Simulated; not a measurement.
# How RbCl expands on heating

RbCl in the cubic space group Fm3̄m, with a = 6.377 Å. Computed with LDA phonons from the program in the quasi-harmonic approximation.

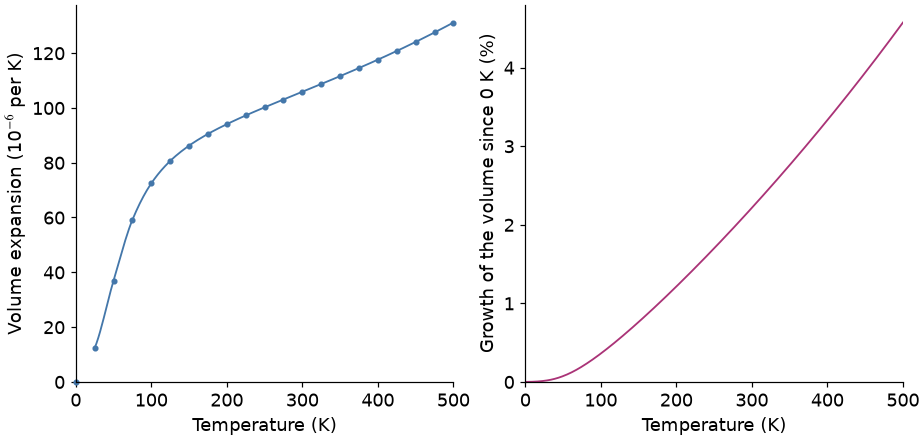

At 300 K the volume grows by 105.9 × 10⁻⁶ per kelvin, which is 35.3 × 10⁻⁶ for a length. From 0 to 500 K the volume grows by 4.57 % in all. These are quasi-harmonic values: phonons at several volumes, no other anharmonic effects.

Cost of the run (DFPT phonons, LDA, RbCl, 2 atoms, k-mesh 8×8×8, cutoff 420 eV, q-mesh 4×4×4): 60 s of wall time on 4 threads of Arm Neoverse V2, shared host.
